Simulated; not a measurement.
# NaIrO₃: crystal structure

NaIrO₃, orthorhombic, space group Cmcm (No. 63); a = 3.047 Å, b = 9.959 Å and c = 7.061 Å. This is the relaxed structure, by LDA.

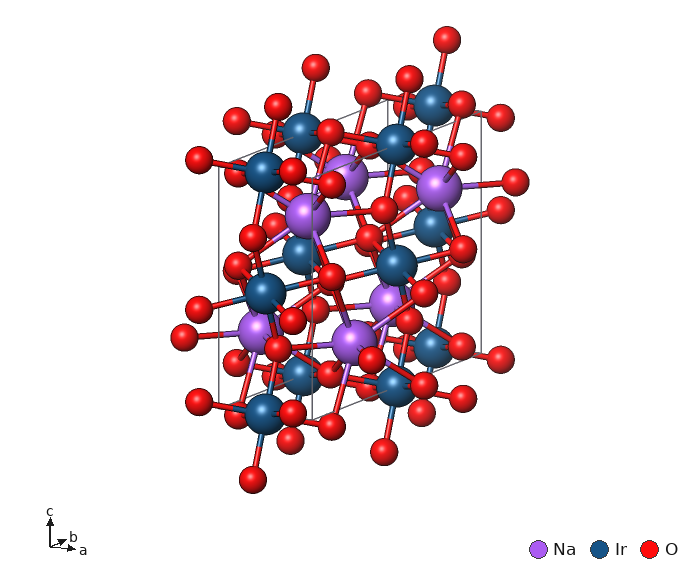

The frame is the conventional cell. Atoms beyond the cell are drawn where they complete the neighbours of those inside.

Around each Na lie eight O, two at 2.31 Å and six at 2.44–2.56 Å. Around each Ir lie six O, at the corners of a distorted octahedron, 1.92–1.95 Å away. The IrO₆ octahedra share edges and corners with one another. The bonds link all atoms into one three-dimensional net.

The conventional cell holds 4 formula units in 214.3 Å³, which makes a density of 8.16 g/cm³.

Cost of the run (cell relaxation, LDA, NaIrO3, 10 atoms, k-mesh 12×12×6, cutoff 420 eV): 2.1 min of wall time on 4 threads of Arm Neoverse V2, shared host.
